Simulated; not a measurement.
## Si2N2O (Sinoite): band gap by G0W0 on HSE06

Wanted: the gap of Si2N2O (Sinoite) with a many-body correction, and the time that it takes.

Calculated with the unnamed code; HSE06, then G0W0 on it, plane waves, PAW.

### Step 1. Set-up

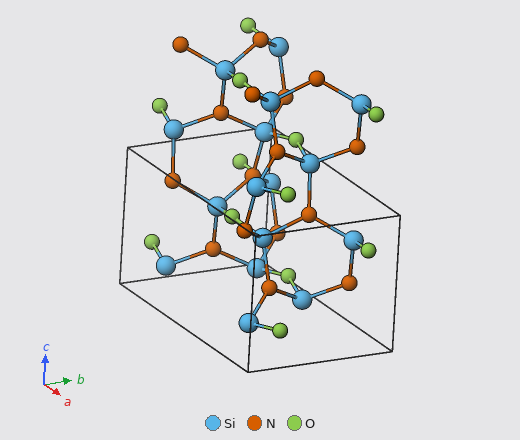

Start, viewed slightly off an axis; silicon blue, nitrogen orange, oxygen green. 1×1×2 cells are drawn. This picture shows the conventional cell, with its axes. Some periodic images of atoms are drawn too.

As a file:

```cif
data_structure
_symmetry_space_group_name_H-M 'P 1'
_symmetry_Int_Tables_number 1
_cell_length_a 5.2161
_cell_length_b 5.2161
_cell_length_c 4.8490
_cell_angle_alpha 90.000
_cell_angle_beta 90.000
_cell_angle_gamma 63.544
_cell_volume 118.12
loop_
_atom_site_label
_atom_site_type_symbol
_atom_site_fract_x
_atom_site_fract_y
_atom_site_fract_z
_atom_site_occupancy
Si1 Si 0.02686 0.32739 0.27561 1
Si2 Si 0.97314 0.67261 0.77561 1
Si3 Si 0.67261 0.97314 0.27561 1
Si4 Si 0.32739 0.02686 0.77561 1
N5 N 0.09596 0.34300 0.61977 1
N6 N 0.90404 0.65700 0.11977 1
N7 N 0.65700 0.90404 0.61977 1
N8 N 0.34300 0.09596 0.11977 1
O9 O 0.79221 0.20779 0.22523 1
O10 O 0.20779 0.79221 0.72523 1
```

Geometry: measured cell, ions relaxed with LDA. The runs that relaxed it are not among those shown.

The logs state that the PAW files were generated under PBE.

### Step 2. The starting point: HSE06

HSE06 mixes in a quarter of exact exchange at short range.

This step: DFT, HSE06, plane waves, PAW; PAW set soft_1.

input.yaml

```yaml
crystal:
  lattice:
    - [4.4345, -2.7465, 0.0]
    - [4.4345, 2.7465, 0.0]
    - [0.0, 0.0, 4.849]
  atoms:
    - { symbol: Si, position: [0.0268637667, 0.3273850703, 0.2756089553] }
    - { symbol: Si, position: [0.9731362333, 0.6726149297, 0.7756089553] }
    - { symbol: Si, position: [0.6726149297, 0.9731362333, 0.2756089553] }
    - { symbol: Si, position: [0.3273850703, 0.0268637667, 0.7756089553] }
    - { symbol: "N", position: [0.0959594669, 0.3430010005, 0.6197741386] }
    - { symbol: "N", position: [0.9040405331, 0.6569989995, 0.1197741386] }
    - { symbol: "N", position: [0.6569989995, 0.9040405331, 0.6197741386] }
    - { symbol: "N", position: [0.3430010005, 0.0959594669, 0.1197741386] }
    - { symbol: O, position: [0.7922063002, 0.2077936998, 0.2252338121] }
    - { symbol: O, position: [0.2077936998, 0.7922063002, 0.7252338121] }
kpoints:
  mp_grid: { grid: [4, 4, 4] }
  band_path:
    path:
      - [0.0, 0.0, 0.0]
      - [0.5, 0.5, 0.0]
      - [0.65410192, 0.34589808, 0.0]
      - [0.34589808, -0.34589808, 0.0]
      - [0.0, 0.0, -0.5]
      - [0.34589808, -0.34589808, -0.5]
      - [0.65410192, 0.34589808, -0.5]
      - [0.5, 0.5, -0.5]
    npoints: 1
hamiltonian:
  xc: hse06
  pseudopotentials: { kind: paw, paw: { folder: soft_1 } }
scf:
  occupations: { method: fixed }
  n_extra_bands: 7
output:
  eigenvalues: true
```

Run with:

```bash
dft run input.yaml --threads 3 --pin off --max-ram 92160MiB --backend cuda --events-out ev --progress --plain --runs-dir out --devices 1 --max-vram 13GiB
```

Numbers of over 12 decimals in the logs are rounded to 6 here.

Log:

```text
scf.n_extra_bands = 7 over 24 filled bands (N_el = 48.0): the run solves 31 bands
GPUs: using 1 of 1 available (devices: 1).
Engine: dft, x86_64-unknown-linux-gnu
Pseudopotentials: kind: paw
Pseudopotential: Si, paw, valence charge 4, recommended cutoff 420 eV (normal), soft_1/Si.paw
Pseudopotential: N, paw, valence charge 5, recommended cutoff 420 eV (normal), soft_1/N.paw
Pseudopotential: O, paw, valence charge 6, recommended cutoff 420 eV (normal), soft_1/O.paw
Functional definition: HSE06
  parameter a = 0.25
  parameter omega = 0.11/bohr
  exchange = pbe_x - a*pbe_x_sr(omega) + a*exact_x_sr(omega)
  correlation = pbe_c
davidson cushion auto → on  (no smearing: the cushion is to keep the highest requested band from converging to the state above it; pin scf.eigensolver.cushion to override)
device memory: the entry about to start is reckoned to put 1.2 GiB on a device that reports 35.7 GiB free (of which the cap on the GPU budget leaves the run 13.0 GiB)
GPU FFT provider: cuFFT
GPU libraries: cuBLAS 13.8.2, cuFFT 12.4.0, cuSOLVER 12.3.4
Crystal: 10 atoms, lattice volume = 118.115 Å³
Basis set: ecut = 420 eV, 2291 PW (Γ)
Bands: 31, of which v1, the nominal top of the filled ones, is band 24 counted from 1 (23 counted from 0)
Symmetry: 4 space group operations
Space group: Cmc21 (ITA 36), of the structure as read, at distance tolerance 4.9e-5 Å
k-points: 21 of 64 (time reversal used)
Non-local potential: Si, projectors of the file, l = 0: 2, l = 1: 2, l = 2: 1
Non-local potential: N, projectors of the file, l = 0: 2, l = 1: 2, l = 2: 1
Non-local potential: O, projectors of the file, l = 0: 2, l = 1: 2, l = 2: 1
PAW form: soft (Blöchl's): semilocal exchange-correlation on the pseudo side does not see the compensation charge
PAW frozen core: Si, regenerated for the run's functional, and the local potential with it (the file was generated under x = pbe(κ = 0.804, μ = 0.219515), c = pbe(β = 0.066725))
PAW frozen core: N, regenerated for the run's functional, and the local potential with it (the file was generated under x = pbe(κ = 0.804, μ = 0.219515), c = pbe(β = 0.066725))
PAW frozen core: O, regenerated for the run's functional, and the local potential with it (the file was generated under x = pbe(κ = 0.804, μ = 0.219515), c = pbe(β = 0.066725))
PAW one-centre angular grid: Si, 110 points (default); XC on 64 Gauss nodes
PAW one-centre angular grid: N, 110 points (default); XC on 64 Gauss nodes
PAW one-centre angular grid: O, 110 points (default); XC on 96 Gauss nodes
Initial density: superposition of atomic densities (chi_scale 0.1, normalization cell, long waves kept (reshape's long-wave potential 0.08 eV rms))
Initial wavefunctions: pseudopotential atomic-orbital guess
GPU buffer pool allocated for 46656 grid points (all kernels)
GPU transforms: local potential and band sums: pruned to the plane-wave sphere, on 36×36×36
Functional: x = pbe(κ = 0.804, μ = 0.219515), c = pbe(β = 0.066725), warm-up for x = pbe(κ = 0.804, μ = 0.219515) + 0.25 (exact − pbe) at short range (hse, ω = 0.207870 Å⁻¹), c = pbe(β = 0.066725); HSE06 as pw.x's `hse` composes it (authors' and Libxc's form: `xc: wpbeh`)
SCF iter   1: F=—  HF=-5233.913686 eV  |F-HF|=—  |Δ(HF+E_count)|=         —  Δρ=1.49e-1  dr2=2.82e1  ethr=1.00e-1  ⟨swp⟩=4.8  Hψ=2476  notcnv=0
preconditioner: auto → none  [insulator: Δε(μ)=6.240 eV  Ē_g=15.596 eV  n_scr=22 (ndim 8)  ℏωp=23.7 eV  f_vac=0.035]
SCF iter   2: F=—  HF=-5226.016778 eV  |F-HF|=—  |Δ(HF+E_count)|=    7.90e0  Δρ=6.99e-2  dr2=3.25e0  ethr=5.88e-2  ⟨swp⟩=3.7  Hψ=1914  notcnv=0  defer=1
SCF iter   3: F=—  HF=-5225.238545 eV  |F-HF|=—  |Δ(HF+E_count)|=   7.78e-1  Δρ=2.54e-2  dr2=3.39e-1  ethr=6.77e-3  ⟨swp⟩=3.0  Hψ=1777  notcnv=0
SCF iter   4: F=—  HF=-5225.307957 eV  |F-HF|=—  |Δ(HF+E_count)|=   6.94e-2  Δρ=1.61e-2  dr2=2.55e-1  ethr=7.06e-4  ⟨swp⟩=4.1  Hψ=1981  notcnv=0  defer=1
iter 5 solved again at ethr=7.91e-6 eV; its pass at ethr=5.31e-4 eV (dr2=3.79e-3 eV) is discarded
SCF iter   5: F=—  HF=-5225.243630 eV  |F-HF|=—  |Δ(HF+E_count)|=   6.43e-2  Δρ=1.94e-3  dr2=3.66e-3  ethr=7.91e-6  ⟨swp⟩=4.9  Hψ=3704  notcnv=0
SCF iter   6: F=-5225.241839 eV  HF=-5225.242783 eV  |F-HF|=9.44e-4  |Δ(HF+E_count)|=   8.47e-4  Δρ=1.44e-3  dr2=1.47e-3  ethr=7.63e-6  ⟨swp⟩=4.1  Hψ=2217  notcnv=0
SCF 1 stopped early in 6 iterations: F = -5225.241839 eV  dr2 = 1.47e-3
  greatest PAW one-centre occupation: 0.862 electrons in one spin orbital (limit 2), on the O atom at site 9 (counted from 0), in its partial waves of l = 0
device memory: the entry about to start is reckoned to put 1.8 GiB (of the 1.9 GiB reckoned in all, the device holds 0.1 GiB already) on a device that reports 35.6 GiB free (of which the cap on the GPU budget leaves the run 12.9 GiB)
GPU FFT provider: cuFFT
GPU libraries: cuBLAS 13.8.2, cuFFT 12.4.0, cuSOLVER 12.3.4
Initial density: handed on by an earlier stage of this run
Initial wavefunctions: those handed on with the density
GPU buffer pool allocated for 46656 grid points (all kernels)
GPU transforms: local potential and band sums: pruned to the plane-wave sphere, on 36×36×36
Functional: x = pbe(κ = 0.804, μ = 0.219515) + 0.25 (exact − pbe) at short range (hse, ω = 0.207870 Å⁻¹), c = pbe(β = 0.066725); HSE06 as pw.x's `hse` composes it (authors' and Libxc's form: `xc: wpbeh`)
Exchange kernel: α = 0.2500, screened, ω = 0.2079 Å⁻¹, Wigner–Seitz truncation, v(0) = 1045.3905 eV·Å³, q-mesh 4×4×4, nearest image of the exchange supercell L = 19.40 Å, pair-density grid 24×24×24, without the augmentation charges, whose exchange is taken in its separable form by FFT convolution over the k-point mesh (sized by the pseudopotential files, 32×32×36 at the most), smooth part of the exact exchange by density-matrix convolution in up to 2.99 GiB of GPU memory as planned if the GPU has room (build and FFT work areas not counted)
Frozen-core exchange: fock
SCF iter   1: F=—  HF=-5227.294026 eV  |F-HF|=—  |Δ(HF+E_count)|=         —  Δρ=7.40e-3  dr2=3.41e-2  ethr=3.05e-5  ⟨swp⟩=7.5  Hψ=3158  notcnv=0
preconditioner: auto → none  [insulator: Δε(μ)=6.574 eV  Ē_g=16.745 eV  n_scr=22 (ndim 8)  ℏωp=23.7 eV  f_vac=0.099]
SCF iter   2: F=—  HF=-5227.283952 eV  |F-HF|=—  |Δ(HF+E_count)|=   1.01e-2  Δρ=3.86e-3  dr2=1.03e-2  ethr=3.05e-5  ⟨swp⟩=3.4  Hψ=1926  notcnv=0
SCF iter   3: F=—  HF=-5227.280361 eV  |F-HF|=—  |Δ(HF+E_count)|=   3.59e-3  Δρ=7.36e-4  dr2=1.69e-3  ethr=1.51e-5  ⟨swp⟩=3.0  Hψ=1879  notcnv=0
SCF iter   4: F=—  HF=-5227.297142 eV  |F-HF|=—  |Δ(HF+E_count)|=   1.68e-2  Δρ=7.97e-4  dr2=7.86e-4  ethr=4.40e-7  ⟨swp⟩=5.0  Hψ=2861  notcnv=0
SCF iter   5: F=—  HF=-5227.296873 eV  |F-HF|=—  |Δ(HF+E_count)|=   2.69e-4  Δρ=7.15e-5  dr2=2.44e-5  ethr=4.40e-7  ⟨swp⟩=4.0  Hψ=2134  notcnv=0
SCF iter   6: F=-5227.297061 eV  HF=-5227.297068 eV  |F-HF|=6.67e-6  |Δ(HF+E_count)|=   1.95e-4  Δρ=9.09e-5  dr2=9.78e-6  ethr=1.16e-8  ⟨swp⟩=6.2  Hψ=2895  notcnv=0  defer=6
SCF 2 stopped early in 6 iterations: F = -5227.297061 eV  dr2 = 9.78e-6
  greatest PAW one-centre occupation: 0.865 electrons in one spin orbital (limit 2), on the O atom at site 9 (counted from 0), in its partial waves of l = 0
hybrid outer 1: dexx = +1.821e-2 eV, tail = 3.94e-5 eV
GPU FFT provider: cuFFT
GPU libraries: cuBLAS 13.8.2, cuFFT 12.4.0, cuSOLVER 12.3.4
GPU buffer pool allocated for 46656 grid points (all kernels)
GPU transforms: local potential and band sums: pruned to the plane-wave sphere, on 36×36×36
Exchange kernel: α = 0.2500, screened, ω = 0.2079 Å⁻¹, Wigner–Seitz truncation, v(0) = 1045.3905 eV·Å³, q-mesh 4×4×4, nearest image of the exchange supercell L = 19.40 Å, pair-density grid 24×24×24, without the augmentation charges, whose exchange is taken in its separable form by FFT convolution over the k-point mesh (sized by the pseudopotential files, 32×32×36 at the most), smooth part of the exact exchange by density-matrix convolution in up to 2.99 GiB of GPU memory as planned if the GPU has room (build and FFT work areas not counted)
Frozen-core exchange: fock
SCF iter   1: F=—  HF=-5227.296995 eV  |F-HF|=—  |Δ(HF+E_count)|=         —  Δρ=2.51e-5  dr2=2.22e-7  ethr=4.10e-7  ⟨swp⟩=3.3  Hψ=1516  notcnv=0
preconditioner: auto → none  [insulator: Δε(μ)=6.623 eV  Ē_g=16.747 eV  n_scr=22 (ndim 8)  ℏωp=23.7 eV  f_vac=0.104]
SCF iter   2: F=-5227.296995 eV  HF=-5227.296995 eV  |F-HF|=7.46e-9  |Δ(HF+E_count)|=   6.68e-7  Δρ=9.65e-6  dr2=9.17e-8  ethr=3.64e-10  ⟨swp⟩=6.9  Hψ=2958  notcnv=0  defer=37
SCF 3 converged in 2 iterations: F = -5227.296995 eV  dr2 = 9.17e-8
hybrid outer 2: dexx = +4.448e-7 eV, tail = 2.05e-7 eV, Δε = 2.59e-3 eV (about 2.60e-4 eV left of the loop's levels)
device memory: the entry about to start is reckoned to put 0.6 GiB on a device that reports 35.6 GiB free (of which the cap on the GPU budget leaves the run 13.0 GiB)
NSCF: frozen V_eff on 8 k-points
hybrid SCF converged: 2 outer / 8 inner (+6 warm-up), last move |dexx| = 4.45e-7 eV, tail = 2.05e-7 eV
Stability not checked: this state was not tested for a lower state beside it, because the functional holds exact exchange (a hybrid, or Hartree-Fock), whose exchange loop this test does not read (fock_operator; see scf.lower_state_search)
Free energy (F): -5227.296996 eV
Frozen-core exchange: fock
Harris-Foulkes:  -5227.296996 eV  (|F-HF|=7.46e-9)
Internal energy: -5227.296996 eV  (E = F + TS)
E sigma→0 (E₀):  -5227.296996 eV
Fermi energy:    4.501214 eV
--- Per-component energies (eV) ---
  E_band       = -157.370159
  E_kinetic    = 1062.977290
  E_local      = -2203.916510  (includes V_loc(G=0)·N_el)
  E_nonlocal   = 322.836380
  E_hartree    = 803.877102
  E_xc         = -497.289294
  E_vxc        = -550.864534  (∫ρ·V_xc dr)
  E_exx        = -121.146124  (= α·E_x^exact, valence–valence)
  E_paw        = -2888.771906  (= ΣΔE_a)
  E_vpaw       = -153.863420  (= ΣTr[D̂ρ^β])
  E_aug_tail   = 0.005387  (compensation charges beyond the density's cutoff)
  E_ewald      = -1705.490949
  E_core_change = -0.378372  (= ΣΔE_core)
  E_smearing   = -0.000000  (= −TS)
  E_closure    = -0.000000  (closes the sum)
  Σ components = -5227.296996   (vs F -5227.296996, Δ=-9.09e-13)
--- Band table (eV; the first three rows and the last of 21) ---
  k-point 0: bands = [... 20 lower, 2.6640, 3.3348, 3.6464, 4.5012, 11.1243, 12.6349, 12.6909, 13.5136, ... 3 higher]
  k-point 1: bands = [... 20 lower, 2.5602, 3.2149, 3.8587, 4.4250, 11.8444, 12.6376, 13.1074, 13.2220, ... 3 higher]
  k-point 2: bands = [... 20 lower, 2.9351, 2.9351, 4.2445, 4.2445, 11.9883, 11.9883, 12.6544, 12.6544, ... 3 higher]
  k-point 20: bands = [... 20 lower, 2.7222, 2.7222, 3.8302, 3.8302, 12.2268, 12.2268, 13.2337, 13.2337, ... 3 higher]
```

Elapsed: 34 s, on 1 × NVIDIA H100 80GB HBM3 (shared by 6 runs) with 3 threads of AMD EPYC 7R13 (Zen 3), shared host; peak memory 1.3 GiB.

This step gave:

```
gap                     : 6.623 eV
valence top at          : Γ
conduction bottom at    : Γ
least direct gap        : 6.623 eV
exact-exchange fraction : 0.25
```

Over mesh and listed points the gap is 6.623 eV, direct, at k = Γ.

(Continued in part 2 of 2.)

[Paths, hosts, dates, memory and timing lines, banners, echoed tables and standing remarks are left out of the program output.]

[Logs are printed without paths, hosts, clocks, repeated set-up lines and the standing remarks that a program may print on its own settings, such as how far it seeks lower states.]

[Runs of the session that timed out or met a known fault of the program may be left out.]

[Cells called generated may have been cut or substituted from an entry of the Crystallography Open Database or the Materials Project.]

[Hosts, paths, dates, database ids (printed as entryN), source tags and the programs' standing remarks are cut or masked in the printed files.]

[Where an RPA ε∞ is given, it is that of the G0W0 mesh and is not shown converged in it. Names of k-points follow the symmetry that the program found, which can be lower than the space group named. Band edges on a path are those of the sampled points; other points can move an edge, and change direct to indirect where valleys lie close.]

[Hybrid gaps are those of their k-mesh and are not shown converged in it.]
